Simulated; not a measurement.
# B2H6OSi: single points with varied inputs

How do the results and run time of B2H6OSi respond when the settings are drawn wide?

Computed with an electronic-structure code, Gaussian basis. Level: the settings change from run to run.

## 1. The relaxed structure

An earlier PBE0-D4 in a triple-zeta def2 set relaxation fixed the geometry.

SMILES `B[SiH2]BO`, 10 atoms, charge 0, spin multiplicity 1.

Atoms are counted from 1 here; the program's logs count them from 0.

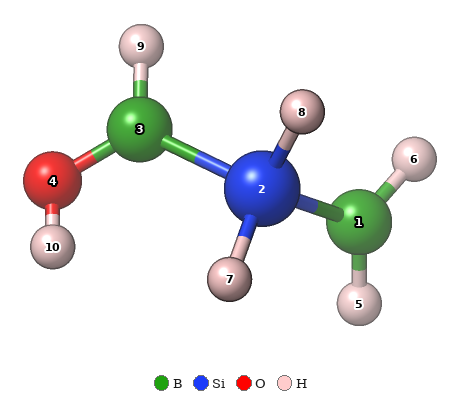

The structure; boron green, silicon blue, oxygen red, hydrogen pink; atoms are numbered from 1 in the order of the file.

As a file:

```xyz
10

B    -1.5265    1.0345    0.3266
Si    0.4071    0.7815   -0.0960
B     0.7720   -1.1865    0.3286
O     0.9357   -2.1185   -0.6325
H    -2.3696    0.8771   -0.5072
H    -1.8867    1.2593    1.4443
H     0.7254    1.0344   -1.5356
H     1.3006    1.6275    0.7461
H     0.8401   -1.5864    1.4574
H     0.8851   -1.7743   -1.5289
```

## 2. RPBE/def2-mTZVPP

Set apart from the defaults: D3(BJ) with three-body dispersion, the search for lower states set to full.

Input file in.yaml:

```yaml
crystal:
  periodic: [false, false, false]
  atoms:
    - {symbol: B, position_ang: [-1.526536, 1.034536, 0.326612]}
    - {symbol: Si, position_ang: [0.407091, 0.781513, -0.095966]}
    - {symbol: B, position_ang: [0.772040, -1.186467, 0.328606]}
    - {symbol: O, position_ang: [0.935662, -2.118476, -0.632507]}
    - {symbol: H, position_ang: [-2.369603, 0.877132, -0.507223]}
    - {symbol: H, position_ang: [-1.886695, 1.259342, 1.444342]}
    - {symbol: H, position_ang: [0.725350, 1.034444, -1.535637]}
    - {symbol: H, position_ang: [1.300567, 1.627495, 0.746079]}
    - {symbol: H, position_ang: [0.840145, -1.586370, 1.457362]}
    - {symbol: H, position_ang: [0.885078, -1.774349, -1.528870]}
basis:
  gaussian: {orbitals: def2-mTZVPP}
hamiltonian: {xc: {name: RPBE}, dispersion: d3bjatm}
scf: {lower_state_search: full}
output: {forces: true}
```

Run with:

```
$ dft run in.yaml --threads 2 --pin off --events-out ev --progress --plain --max-ram 4352MiB
```

Output, cut to the lines that bear on the results:

```text
Functional definition: RPBE
  name "RPBE"
  cite "Hammer, Hansen & Nørskov, Phys. Rev. B 59, 7413 (1999) doi:10.1103/PhysRevB.59.7413"
  cite "Perdew, Burke & Ernzerhof, Phys. Rev. Lett. 77, 3865 (1996) doi:10.1103/PhysRevLett.77.3865"
[...]
1091 factors; their error is unknown
[...]
mean field -11375.41428567 eV, -418.0387644657 hartree, gradient 2.4e-5 eV, S^2 0.000000; 1 other end points of the search recorded, 0 dependent functions left out
[...]
reference -11375.41433812 eV, -418.0387663933 hartree; 19, 19 occupied and 100, 100 virtual orbitals, 1091 factors
Total energy: -11376.43731517 eV, -418.0763601062 hartree
Atom 0 at    -1.526536     1.034536     0.326612 Å, force     0.096254    -0.025988    -0.012919 eV/Å
Atom 1 at     0.407091     0.781513    -0.095966 Å, force    -0.129225    -0.000237    -0.004150 eV/Å
Atom 2 at     0.772040    -1.186467     0.328606 Å, force    -0.099699     0.454236     0.422948 eV/Å
Atom 3 at     0.935662    -2.118476    -0.632507 Å, force     0.128964    -0.721286     0.026673 eV/Å
Atom 4 at    -2.369603     0.877132    -0.507223 Å, force    -0.082116    -0.028401    -0.123570 eV/Å
Atom 5 at    -1.886695     1.259342     1.444342 Å, force    -0.017693     0.023999     0.148649 eV/Å
Atom 6 at     0.725350     1.034444    -1.535637 Å, force     0.039677    -0.002291    -0.146940 eV/Å
Atom 7 at     1.300567     1.627495     0.746079 Å, force     0.103909     0.071008     0.107906 eV/Å
Atom 8 at     0.840145    -1.586370     1.457362 Å, force     0.005334    -0.019494     0.128093 eV/Å
Atom 9 at     0.885078    -1.774349    -1.528870 Å, force    -0.045404     0.248455    -0.546690 eV/Å
Dipole moment:     0.022573     0.010792    -0.250572 e Å
```

It took 1.4 s on 2 threads of Intel Xeon Platinum 8488C, shared host.

Largest force 0.733 eV/Å, dipole 1.21 D.

## 3. HSE06/def2-TZVPP

Set apart from the defaults: D3(BJ) with three-body dispersion, the search for lower states set to light.

in.yaml: that of step 2 with these lines changed.

```diff
@@ -14,5 +14,4 @@
 basis:
-  gaussian: {orbitals: def2-mTZVPP}
-hamiltonian: {xc: {name: RPBE}, dispersion: d3bjatm}
-scf: {lower_state_search: full}
-output: {forces: true}
+  gaussian: {orbitals: def2-TZVPP}
+hamiltonian: {xc: {name: HSE06}, dispersion: d3bjatm}
+scf: {lower_state_search: light}
```

The command is unchanged.

Output, cut to the lines that bear on the results:

```text
Functional definition: HSE06
  name "HSE06"
  cite "Heyd, Scuseria & Ernzerhof, J. Chem. Phys. 118, 8207 (2003) doi:10.1063/1.1564060"
  cite "Krukau, Vydrov, Izmaylov & Scuseria, J. Chem. Phys. 125, 224106 (2006) doi:10.1063/1.2404663"
  cite "Heyd & Scuseria, J. Chem. Phys. 120, 7274 (2004) doi:10.1063/1.1668634"
  cite "Ernzerhof & Perdew, J. Chem. Phys. 109, 3313 (1998) doi:10.1063/1.476928"
  cite "Perdew, Burke & Ernzerhof, Phys. Rev. Lett. 77, 3865 (1996) doi:10.1103/PhysRevLett.77.3865"
  parent pbe
[...]
  # The whole range is PBE's own exchange, as in plane waves. The composition of these papers is wPBEh.
[...]
1134 factors; their error is unknown
114 factors; integrals over basis functions are off by at most 4.7e-7 eV
[...]
mean field -11368.22504768 eV, -417.7745648426 hartree, gradient 3.1e-5 eV, S^2 0.000000; 0 other end points of the search recorded, 0 dependent functions left out
reference -11368.22509581 eV, -417.7745666115 hartree; 19, 19 occupied and 200, 200 virtual orbitals, 1134 factors
Total energy: -11368.34952241 eV, -417.7791392046 hartree
```

Run time: 2.4 s. Hardware: 2 threads of Intel Xeon Platinum 8488C, shared host; peak memory 0.39 GiB.

## 4. B2GP-PLYP/x2c-TZVPPall

This run has charge -1, multiplicity 2, a grid of angular degree 47, the search for lower states set to full.

in.yaml: that of step 3 with these lines changed.

```diff
@@ -14,4 +14,6 @@
 basis:
-  gaussian: {orbitals: def2-TZVPP}
-hamiltonian: {xc: {name: HSE06}, dispersion: d3bjatm}
-scf: {lower_state_search: light}
+  gaussian: {orbitals: x2c-TZVPPall, final_grid: {core_spheres: 20, valence_spheres: 16, degree: 47}}
+total_charge: -1
+magnetization: {spin_polarized: true, initial_magnetization: 1}
+hamiltonian: {xc: {name: B2GP-PLYP}}
+scf: {lower_state_search: full}
```

The command is unchanged.

Output, cut to the lines that bear on the results:

```text
Functional definition: B2GP-PLYP
  name "B2GP-PLYP"
  cite "Karton, Tarnopolsky, Lamère, Schatz & Martin, J. Phys. Chem. A 112, 12868 (2008) doi:10.1021/jp801805p"
  cite "Becke, Phys. Rev. A 38, 3098 (1988) doi:10.1103/PhysRevA.38.3098"
  cite "Lee, Yang & Parr, Phys. Rev. B 37, 785 (1988) doi:10.1103/PhysRevB.37.785"
[...]
1290 factors; integrals over basis functions are off by at most 9.3e-4 eV
[...]
mean field -11380.37894464 eV, -418.2212123176 hartree, gradient 5.9e-6 eV, S^2 0.761782; 2 other end points of the search recorded, 0 dependent functions left out
8 core orbitals not correlated: weight in the atoms' cores, before any rotation towards them, 1.000 or more for the frozen orbitals, at most 0.000 for the correlated occupied ones
reference -11380.37908631 eV, -418.2212175239 hartree; 12, 11 occupied and 199, 200 virtual orbitals, 1290 factors
second order -18.62409366 eV of doubles, -0.00000000 eV of singles
Total energy: -11387.08376003 eV, -418.4676097384 hartree
Relativity: scalar
```

Wall time 21 s (2 threads of Intel Xeon Platinum 8488C, shared host); peak memory 0.67 GiB.

⟨S²⟩ 0.762.

## 5. PBE-QIDH/cc-pVTZ-DK

Set apart from the defaults: high accuracy.

in.yaml: that of step 4 with these lines changed.

```diff
@@ -14,6 +14,5 @@
 basis:
-  gaussian: {orbitals: x2c-TZVPPall, final_grid: {core_spheres: 20, valence_spheres: 16, degree: 47}}
-total_charge: -1
-magnetization: {spin_polarized: true, initial_magnetization: 1}
-hamiltonian: {xc: {name: B2GP-PLYP}}
-scf: {lower_state_search: full}
+  gaussian: {orbitals: cc-pVTZ-DK}
+hamiltonian: {xc: {name: PBE-QIDH}}
+accuracy: high
+output: {forces: true}
```

Same command.

Output, cut to the lines that bear on the results:

```text
Functional definition: PBE-QIDH
  name "PBE-QIDH"
  cite "Brémond, Sancho-García, Pérez-Jiménez & Adamo, J. Chem. Phys. 141, 031101 (2014) doi:10.1063/1.4890314"
  cite "Perdew, Burke & Ernzerhof, Phys. Rev. Lett. 77, 3865 (1996) doi:10.1103/PhysRevLett.77.3865"
[...]
3684 factors; integrals over basis functions are off by at most 6.3e-9 eV
[...]
mean field -11378.09658062 eV, -418.1373369870 hartree, gradient 1.5e-8 eV, S^2 0.000000; 0 other end points of the search recorded, 0 dependent functions left out
8 core orbitals not correlated: weight in the atoms' cores, before any rotation towards them, 1.000 or more for the frozen orbitals, at most 0.000 for the correlated occupied ones
reference -11378.09658200 eV, -418.1373370375 hartree; 11, 11 occupied and 189, 189 virtual orbitals, 3684 factors
second order -17.46015991 eV of doubles, -0.00000000 eV of singles
[...]
Relativity: scalar
Atom 0 at    -1.526536     1.034536     0.326612 Å, force    -0.212819     0.043336     0.043547 eV/Å
Atom 1 at     0.407091     0.781513    -0.095966 Å, force     0.179340     0.001740    -0.040051 eV/Å
Atom 2 at     0.772040    -1.186467     0.328606 Å, force     0.025752    -0.037081     0.031277 eV/Å
Atom 3 at     0.935662    -2.118476    -0.632507 Å, force    -0.021068     0.104103    -0.236750 eV/Å
Atom 4 at    -2.369603     0.877132    -0.507223 Å, force     0.094813     0.018751     0.104957 eV/Å
Atom 5 at    -1.886695     1.259342     1.444342 Å, force     0.036825    -0.026725    -0.135973 eV/Å
Atom 6 at     0.725350     1.034444    -1.535637 Å, force    -0.031500    -0.005332     0.109941 eV/Å
Atom 7 at     1.300567     1.627495     0.746079 Å, force    -0.075900    -0.046656    -0.071805 eV/Å
Atom 8 at     0.840145    -1.586370     1.457362 Å, force    -0.010714     0.027544    -0.143345 eV/Å
Atom 9 at     0.885078    -1.774349    -1.528870 Å, force     0.015271    -0.079681     0.338203 eV/Å
Dipole moment:    -0.036875     0.065412    -0.236747 e Å
```

It took 38 s on 2 threads of Intel Xeon Platinum 8488C, shared host; peak memory 1.2 GiB.

Largest force 0.348 eV/Å, dipole 1.19 D.

## 6. wB97/ANO-RCC-VTZP

This run has the search for lower states set to light.

in.yaml: that of step 5 with these lines changed.

```diff
@@ -14,5 +14,5 @@
 basis:
-  gaussian: {orbitals: cc-pVTZ-DK}
-hamiltonian: {xc: {name: PBE-QIDH}}
-accuracy: high
+  gaussian: {orbitals: ANO-RCC-VTZP}
+hamiltonian: {xc: {name: wB97}}
+scf: {lower_state_search: light}
 output: {forces: true}
```

Launched as before.

Output, cut to the lines that bear on the results:

```text
Functional definition: wB97
  name "wB97"
  cite "Chai & Head-Gordon, J. Chem. Phys. 128, 084106 (2008) doi:10.1063/1.2834918"
  cite "Becke, J. Chem. Phys. 107, 8554 (1997) doi:10.1063/1.475007"
[...]
  # The coefficients of nought are those of the uniform gas.
[...]
      + integral(e_c_pw_opposite_spin*poly(b97_u_opposite, 1, cos1, cos2, cos3, cos4))
1451 factors; their error is unknown
547 factors; integrals over basis functions are off by at most 6.6e-5 eV
[...]
mean field -11394.05492004 eV, -418.7237951437 hartree, gradient 5.6e-5 eV, S^2 0.000000; 0 other end points of the search recorded, 0 dependent functions left out
[...]
reference -11394.05490468 eV, -418.7237945792 hartree; 19, 19 occupied and 189, 189 virtual orbitals, 1451 factors
Total energy: -11394.05490468 eV, -418.7237945792 hartree
Relativity: scalar
Atom 0 at    -1.526536     1.034536     0.326612 Å, force    -0.110613     0.043218     0.018707 eV/Å
Atom 1 at     0.407091     0.781513    -0.095966 Å, force     0.197465    -0.046333    -0.032925 eV/Å
Atom 2 at     0.772040    -1.186467     0.328606 Å, force    -0.037705     0.337000     0.292049 eV/Å
Atom 3 at     0.935662    -2.118476    -0.632507 Å, force     0.041943    -0.250574    -0.404398 eV/Å
Atom 4 at    -2.369603     0.877132    -0.507223 Å, force    -0.021077     0.003801    -0.000584 eV/Å
Atom 5 at    -1.886695     1.259342     1.444342 Å, force    -0.017691     0.006415     0.009311 eV/Å
Atom 6 at     0.725350     1.034444    -1.535637 Å, force    -0.021341     0.005850     0.050837 eV/Å
Atom 7 at     1.300567     1.627495     0.746079 Å, force    -0.045882    -0.014404    -0.045945 eV/Å
Atom 8 at     0.840145    -1.586370     1.457362 Å, force    -0.000758    -0.035834     0.031212 eV/Å
Atom 9 at     0.885078    -1.774349    -1.528870 Å, force     0.015658    -0.049140     0.081735 eV/Å
Dipole moment:    -0.051458     0.095893    -0.219969 e Å
```

Wall time 16 s (2 threads of Intel Xeon Platinum 8488C, shared host); peak memory 0.59 GiB.

Largest force 0.478 eV/Å, dipole 1.18 D.

[end of part 1 of 2]
